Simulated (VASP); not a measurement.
# Hf₂InC: electron bands, by element

Hf₂InC (space group P6₃/mmc, No. 194), a = 3.265 Å and c = 14.574 Å. A PBEsol calculation by VASP (10 × 10 × 2 k-points). The size of the dots shows how much of each state lies on each element, as shares of the weight projected on atoms.

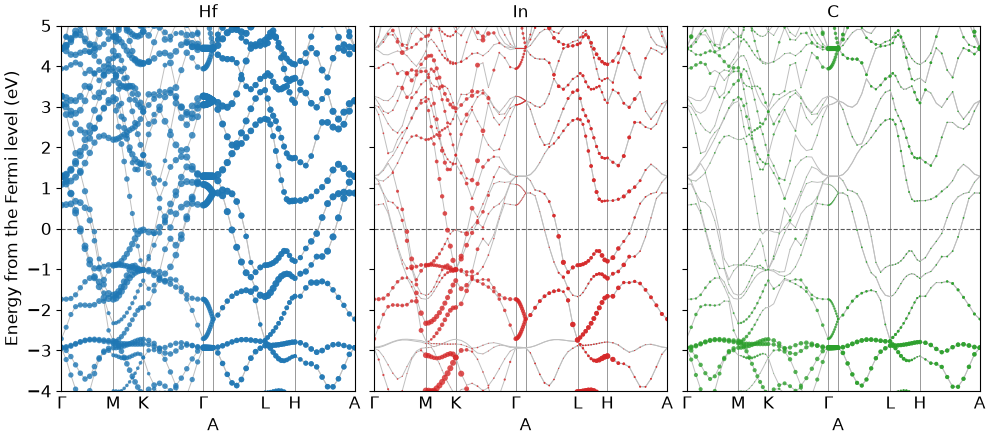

Within 0.3 eV of the Fermi level the states on these lines have 83 % of their weight on Hf, 13 % on In and 4 % on C. No spin–orbit coupling is included, which for Hf and In changes the bands noticeably. The run says nothing on whether this crystal structure is the stable one.

Run time: 2 min on 8 MPI ranks of AMD EPYC 7R43 (Zen 3), shared host (VASP, SCF and bands, PBEsol, Hf2InC, 8 atoms, k-mesh 10×10×2, cutoff 520 eV).
